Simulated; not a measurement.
Run report: Cu3Sn, single-point calculation

Cu3Sn (P6₃/mmc, 8 atoms in the cell), computed with DFT PBEsol, scalar-relativistic, plane waves, PAW, PAW set soft_1, no spin polarisation.

The structure derives from a Materials Project entry. Figures and captions count atoms from 1; the log counts them from 0 in places.

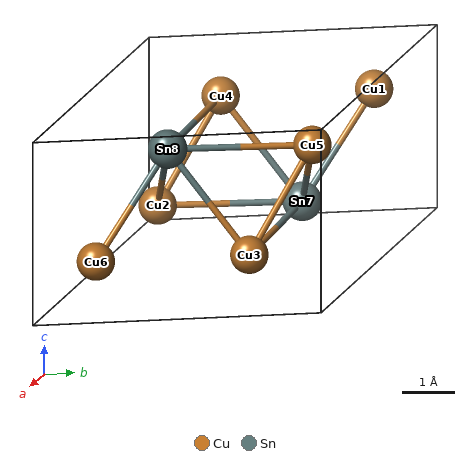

Fig. 1: The structure as given in the input (ball-and-stick view of the cell of the calculation, seen at an oblique angle; atoms are numbered from 1 in the order of the input).

## Input file
```yaml
crystal:
  lattice:
    - [5.6032477623, 0.0, 0.0]
    - [-2.8016238812, 4.8525549059, 0.0]
    - [0.0, 0.0, 3.8511121871]
  atoms:
    - { symbol: Cu, position: [0.155752779, 0.844247221, 0.75] }
    - { symbol: Cu, position: [0.311505558, 0.155752779, 0.25] }
    - { symbol: Cu, position: [0.844247221, 0.688494442, 0.25] }
    - { symbol: Cu, position: [0.155752779, 0.311505558, 0.75] }
    - { symbol: Cu, position: [0.688494442, 0.844247221, 0.75] }
    - { symbol: Cu, position: [0.844247221, 0.155752779, 0.25] }
    - { symbol: Sn, position: [0.3333333333, 0.6666666667, 0.25] }
    - { symbol: Sn, position: [0.6666666667, 0.3333333333, 0.75] }
basis:
  ecutwfc: 520.0
kpoints:
  mp_grid: { grid: [9, 9, 10] }
hamiltonian:
  xc: pbesol
  pseudopotentials: { kind: paw, paw: { folder: soft_1 } }
scf:
  occupations: { method: gaussian, width: 0.15 }
output:
  forces: true
  stress: true
  eigenvalues: true
  write_density: true
  write_potential: true
  elf: true
  volumetric_format: npy
```

Run as:
```bash
dft run input.yaml --threads 4 --pin off --max-ram 8192MiB --backend cpu --events-out ev --progress --plain --runs-dir out
```

## Output
```
Warning: [file] the record states the generating functional pbe (its physics header spells it `PBE`), which answers neither for hamiltonian.xc's functional nor for the pbesol family's — results may be inconsistent (PPs are generated against a specific XC)
Warning: [file] the record states the generating functional pbe (its physics header spells it `PBE`), which answers neither for hamiltonian.xc's functional nor for the pbesol family's — results may be inconsistent (PPs are generated against a specific XC)
Engine: dft, aarch64-unknown-linux-gnu
Pseudopotentials: kind: paw
Pseudopotential: Cu, paw, valence charge 19, recommended cutoff 420 eV (normal), [file]
Pseudopotential: Sn, paw, valence charge 14, recommended cutoff 420 eV (normal), [file]
Functional definition: PBEsol
  exchange = pbesol_x
  correlation = pbesol_c
Crystal: 8 atoms, lattice volume = 104.712 Å³
Basis set: ecut = 520 eV, 2835 PW (Γ), exchange–correlation on 90×90×60 points (8 copies of the dense FFT grid, shifted against one another)
Bands: 86, of which v1, the nominal top of the filled ones, is band 71 counted from 1 (70 counted from 0)
Symmetry: 24 space group operations
Space group: P63/mmc (ITA 194), of the structure as read, at distance tolerance 4.7e-5 Å
k-points: 72 of 810
Non-local potential: Cu, projectors of the file, l = 0: 3, l = 1: 2, l = 2: 3, l = 3: 1
Non-local potential: Sn, projectors of the file, l = 0: 2, l = 1: 2, l = 2: 2, l = 3: 1
PAW form: soft (Blöchl's): semilocal exchange-correlation on the pseudo side does not see the compensation charge
PAW frozen core: Cu, regenerated for the run's functional, and the local potential with it (the file was generated under x = pbe(κ = 0.804, μ = 0.2195149727645171), c = pbe(β = 0.06672455060314922))
PAW frozen core: Sn, regenerated for the run's functional, and the local potential with it (the file was generated under x = pbe(κ = 0.804, μ = 0.2195149727645171), c = pbe(β = 0.06672455060314922))
PAW one-centre angular grid: Cu, 590 points (default); XC on 64 Gauss nodes
PAW one-centre angular grid: Sn, 590 points (default); XC on 64 Gauss nodes
Initial density: superposition of atomic densities (chi_scale 0.1, normalization cell, long waves kept (reshape's long-wave potential 0.00 eV rms))
Initial wavefunctions: pseudopotential atomic-orbital guess
Functional: x = pbesol(κ = 0.804, μ = 0.12345679012345678), c = pbesol(β = 0.046)
SCF iter   1: F=—  HF=-51438.524717 eV  |F-HF|=—  |Δ(HF+E_count)|=         —  Δρ=2.45e-1  dr2=3.91e1  ethr=3.10e-3  ⟨swp⟩=5.3  Hψ=22313  notcnv=0  defer=95
preconditioner: auto → Kerker (q_TF=auto, 2.870 Å⁻¹)  [metal: Δε(μ)=0.018 eV  Ē_g=12.807 eV  σ=0.150 eV  W_gap=0.07  n_scr=44 (ndim 8)  ℏωp=35.2 eV  f_vac=0.000  D(μ)=3.34/eV (n_scr^D=26)]
SCF iter   2: F=—  HF=-51433.192285 eV  |F-HF|=—  |Δ(HF+E_count)|=    5.33e0  Δρ=6.56e-2  dr2=3.70e0  ethr=3.10e-3  ⟨swp⟩=2.0  Hψ=12325  notcnv=0  defer=563
SCF iter   3: F=—  HF=-51432.216540 eV  |F-HF|=—  |Δ(HF+E_count)|=   9.76e-1  Δρ=4.33e-2  dr2=1.69e0  ethr=2.61e-3  ⟨swp⟩=2.0  Hψ=7613  notcnv=0  defer=563
SCF iter   4: F=—  HF=-51431.901530 eV  |F-HF|=—  |Δ(HF+E_count)|=   3.15e-1  Δρ=8.37e-3  dr2=6.88e-2  ethr=1.19e-3  ⟨swp⟩=2.0  Hψ=8396  notcnv=0  defer=563
SCF iter   5: F=—  HF=-51431.964352 eV  |F-HF|=—  |Δ(HF+E_count)|=   6.28e-2  Δρ=1.61e-3  dr2=1.13e-3  ethr=4.85e-5  ⟨swp⟩=2.0  Hψ=10224  notcnv=0  defer=558
SCF iter   6: F=—  HF=-51431.967072 eV  |F-HF|=—  |Δ(HF+E_count)|=   2.72e-3  Δρ=5.56e-4  dr2=2.08e-4  ethr=7.96e-7  ⟨swp⟩=2.0  Hψ=10761  notcnv=0  defer=558
SCF iter   7: F=—  HF=-51431.967095 eV  |F-HF|=—  |Δ(HF+E_count)|=   2.33e-5  Δρ=1.19e-4  dr2=3.15e-5  ethr=1.47e-7  ⟨swp⟩=2.0  Hψ=10759  notcnv=0  defer=558
SCF iter   8: F=—  HF=-51431.967094 eV  |F-HF|=—  |Δ(HF+E_count)|=   1.64e-6  Δρ=3.16e-5  dr2=2.78e-6  ethr=2.22e-8  ⟨swp⟩=2.7  Hψ=8433  notcnv=0  defer=558
SCF iter   9: F=—  HF=-51431.967093 eV  |F-HF|=—  |Δ(HF+E_count)|=   9.54e-7  Δρ=1.10e-5  dr2=1.57e-7  ethr=1.96e-9  ⟨swp⟩=2.0  Hψ=8218  notcnv=0  defer=558
SCF iter  10: F=-51431.967093 eV  HF=-51431.967093 eV  |F-HF|=4.68e-9  |Δ(HF+E_count)|=   2.92e-8  Δρ=1.53e-6  dr2=2.39e-9  ethr=7.04e-11  ⟨swp⟩=14.4  Hψ=46682  notcnv=0
SCF 1 converged in 10 iterations: F = -51431.967093 eV  dr2 = 2.39e-9
  greatest PAW one-centre occupation: 1.000 electrons in one spin orbital (limit 2), on the Cu atom at site 3 (counted from 0), in its partial waves of l = 0
```

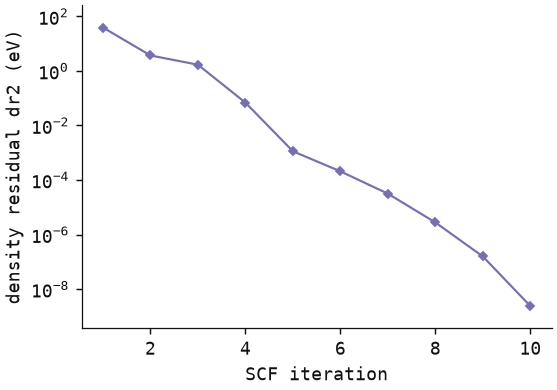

Fig. 2: Convergence of the self-consistent field: density residual dr2 against the SCF iteration. The residual falls at every step.

```
SCF converged after 10 iterations
Free energy (F): -51431.967093 eV
Harris-Foulkes:  -51431.967093 eV  (|F-HF|=4.68e-9)
Internal energy: -51431.941515 eV  (E = F + TS)
E sigma→0 (E₀):  -51431.954304 eV
Entropy (-TS):   -0.025577 eV (-3.197 meV/atom)
Fermi energy:    17.504824 eV
--- Per-component energies (eV) ---
  E_band       = -2120.881307
  E_kinetic    = 1925.421355
  E_local      = -30115.080695  (includes V_loc(G=0)·N_el)
  E_nonlocal   = 5652.882140
  E_hartree    = 13111.790164
  E_xc         = -668.927600
  E_vxc        = -705.042062  (∫ρ·V_xc dr)
  E_paw        = -19273.389137  (= ΣΔE_a)
  E_vpaw       = -5102.643927  (= ΣTr[D̂ρ^β])
  E_aug_tail   = 0.002392  (compensation charges beyond the density's cutoff)
  E_ewald      = -22066.447028
  E_core_change = 1.806895  (= ΣΔE_core)
  E_smearing   = -0.025577  (= −TS)
  E_closure    = 0.000000  (closes the sum)
  Σ components = -51431.967093   (vs F -51431.967093, Δ=0.00e0)
--- Forces (eV/Å), atoms counted from 1 ---
  atom   1  Cu    -0.18952582     0.10942279     0.00000000
  atom   2  Cu    -0.18952582    -0.10942279     0.00000000
  atom   3  Cu    -0.00000000     0.21884557     0.00000000
  atom   4  Cu     0.00000000    -0.21884557     0.00000000
  atom   5  Cu     0.18952582     0.10942279     0.00000000
  atom   6  Cu     0.18952582    -0.10942279     0.00000000
  atom   7  Sn     0.00000000     0.00000000     0.00000000
  atom   8  Sn    -0.00000000    -0.00000000     0.00000000
  max |Σ_I F_I| component: 5.32e-17 eV/Å
--- Stress (GPa, compression-positive) ---
        6.421319      -0.000000       0.000000
        0.000000       6.421319       0.000000
        0.000000       0.000000      20.694403
  P = ⅓ Tr σ = 11.1790 GPa (111.790 kbar)
--- Band table (eV; the first three rows and the last of 72) ---
  k-point 0: bands = ["-95.3518", "-95.3446", "-95.3446", "-95.3358", "-95.3358", "-95.3343", "-52.9724", "-52.9418", "-52.9418", "-52.8877", "-52.8877", "-52.8832", "-52.8676", "-52.8674", "-52.8674", "-52.8635", "-52.8614", "-52.8614", "-52.8550", "-52.8329", "-52.8329", "-52.8272", "-52.8272", "-52.8179", "-4.0760", "-4.0694", "-4.0694", "-4.0436", "-4.0427", "-4.0427", "-4.0318", "-4.0318", "-4.0235", "-4.0235", "5.4536", "9.2917", "11.7405", "11.7405", "12.0264", "12.0264", "12.3630", "12.3843", "12.7658", "12.8441", "12.8441", "13.2472", "13.2472", "13.3155", "13.3489", "13.7843", "13.7843", "13.9374", "14.0993", "14.0993", "14.5798", "14.5798", "14.5975", "14.5975", "14.6255", "14.6255", "14.6418", "14.6418", "14.8729", "15.1038", "15.1099", "15.4627", "15.5076", "15.6098", "15.6098", "15.6152", "16.2309", "16.2309", "20.3159", "21.5273", "23.2814", "23.2814", "23.7090", "23.7090", "24.8148", "24.8473", "24.8473", "24.9188", "25.1975", "25.9090", "25.9964", "25.9964"]
  k-point 1: bands = ["-95.3513", "-95.3443", "-95.3443", "-95.3360", "-95.3360", "-95.3347", "-52.9703", "-52.9424", "-52.9424", "-52.8931", "-52.8931", "-52.8855", "-52.8664", "-52.8650", "-52.8650", "-52.8632", "-52.8576", "-52.8576", "-52.8552", "-52.8331", "-52.8331", "-52.8272", "-52.8272", "-52.8191", "-4.0729", "-4.0729", "-4.0698", "-4.0476", "-4.0476", "-4.0389", "-4.0288", "-4.0288", "-4.0208", "-4.0208", "5.5579", "9.3083", "11.8206", "11.8206", "12.0598", "12.0598", "12.2670", "12.4159", "12.6826", "12.8747", "12.8747", "13.2475", "13.2475", "13.3388", "13.3545", "13.8650", "13.8650", "14.0919", "14.0919", "14.1058", "14.4429", "14.4429", "14.5704", "14.5704", "14.6001", "14.6001", "14.7508", "14.7508", "14.8777", "15.0577", "15.0779", "15.0988", "15.3896", "15.5347", "15.5735", "15.5735", "16.2361", "16.2361", "20.6816", "21.0843", "22.6475", "22.6475", "22.8894", "22.8894", "23.6346", "24.6815", "24.6815", "25.3645", "25.9107", "27.1420", "27.1420", "27.4251"]
  k-point 2: bands = ["-95.3501", "-95.3437", "-95.3437", "-95.3367", "-95.3367", "-95.3359", "-52.9641", "-52.9434", "-52.9434", "-52.9040", "-52.9040", "-52.8921", "-52.8629", "-52.8624", "-52.8589", "-52.8589", "-52.8557", "-52.8512", "-52.8512", "-52.8336", "-52.8336", "-52.8274", "-52.8274", "-52.8226", "-4.0799", "-4.0799", "-4.0579", "-4.0579", "-4.0534", "-4.0268", "-4.0227", "-4.0227", "-4.0164", "-4.0164", "5.8685", "9.3201", "12.0427", "12.0435", "12.0435", "12.1537", "12.1537", "12.2347", "12.6201", "12.9658", "12.9658", "13.2562", "13.2562", "13.3464", "13.4703", "14.0336", "14.0336", "14.0864", "14.0864", "14.2772", "14.2804", "14.2804", "14.4795", "14.5048", "14.5048", "14.5668", "14.5668", "14.8442", "14.8442", "14.8886", "14.9888", "15.0844", "15.1907", "15.4603", "15.4603", "15.5084", "16.2340", "16.2340", "19.3532", "21.4333", "21.4333", "21.5307", "21.5640", "21.5640", "23.4774", "25.0363", "25.0363", "25.8475", "27.9993", "29.0350", "29.0350", "29.3173"]
  k-point 71: bands = ["-95.3427", "-95.3427", "-95.3405", "-95.3405", "-95.3402", "-95.3402", "-52.9351", "-52.9351", "-52.9345", "-52.9345", "-52.9273", "-52.9273", "-52.8546", "-52.8546", "-52.8445", "-52.8445", "-52.8426", "-52.8426", "-52.8377", "-52.8377", "-52.8371", "-52.8371", "-52.8352", "-52.8352", "-4.0715", "-4.0715", "-4.0664", "-4.0664", "-4.0304", "-4.0304", "-4.0229", "-4.0229", "-3.9968", "-3.9968", "8.7452", "8.7452", "10.5623", "10.5623", "11.4135", "11.4135", "12.5836", "12.5836", "13.0225", "13.0225", "13.1583", "13.1583", "13.3325", "13.3325", "13.5232", "13.5232", "13.7771", "13.7771", "13.8386", "13.8386", "14.0208", "14.0208", "14.4560", "14.4560", "14.5097", "14.5097", "14.7331", "14.7331", "14.7644", "14.7644", "14.9504", "14.9504", "15.0596", "15.0596", "15.3872", "15.3872", "17.9747", "17.9747", "19.9818", "19.9818", "19.9919", "19.9919", "24.6941", "24.6941", "24.7037", "24.7037", "25.0332", "25.0332", "26.1067", "26.1067", "26.5467", "26.5467"]
```

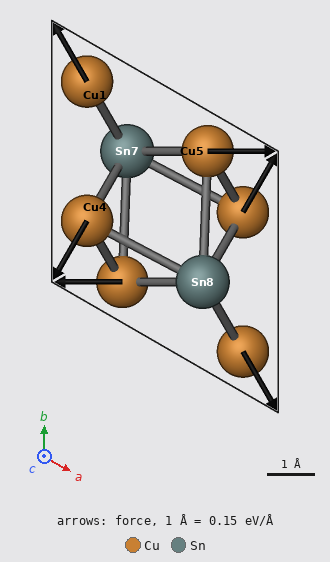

Fig. 3: Forces on the atoms as black arrows (ball-and-stick view of the cell of the calculation, along the c axis; atoms are numbered from 1 in the order of the input). The largest act on all 6 Cu atoms (0.22 eV/Å). The geometry is not a stationary point of this energy.

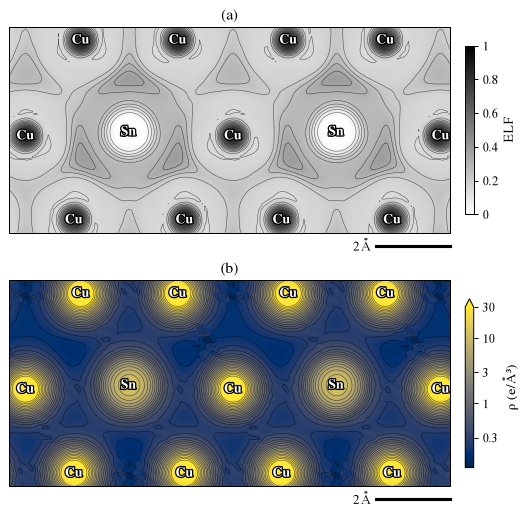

Fig. 4: (a) ELF; (b) valence charge density (pseudo) on the (001) plane of the conventional cell. The section cuts through Cu and Sn sites. Cu–Cu (2.62 Å): the density is about 0.29 e/Å³ at the midpoint, with its minimum of 0.23 e/Å³ about 1.4 Å from Cu; the ELF is about 0.20 at the midpoint (no shared electron pair). Cu–Sn (2.80 Å): ρ is about 0.26 e/Å³ halfway; the ELF is about 0.30 at the midpoint; no shared electron pair. Away from the nuclei the density in this plane falls to 0.1 e/Å³ at its lowest. The strong features right at Cu lie inside the PAW spheres (semicore, d or f shells) and say nothing about bonding. Core electrons are frozen (PAW), so the fields are smoothed inside the atomic spheres.

## Results in brief

| quantity | value |
| --- | --- |
| outcome | converged |
| space group (tolerance 0.01 Å) | P6₃/mmc (194) |
| electrons treated | 142 |
| free energy | −51431.9671 eV |
| Fermi energy | 17.505 eV |
| gap on the k-point mesh | none (metallic) |
| pressure | 11.18 GPa |
| largest force (length of the vector) | 0.219 eV/Å |
| hardware | 4 threads of Arm Neoverse N1, 98 GiB of memory available, shared host |
| wall time | 41 s (CPU time 2.7 min) |
| peak memory | 0.97 GiB |

## Remarks

The program warns: the PAW datasets were made with another functional.
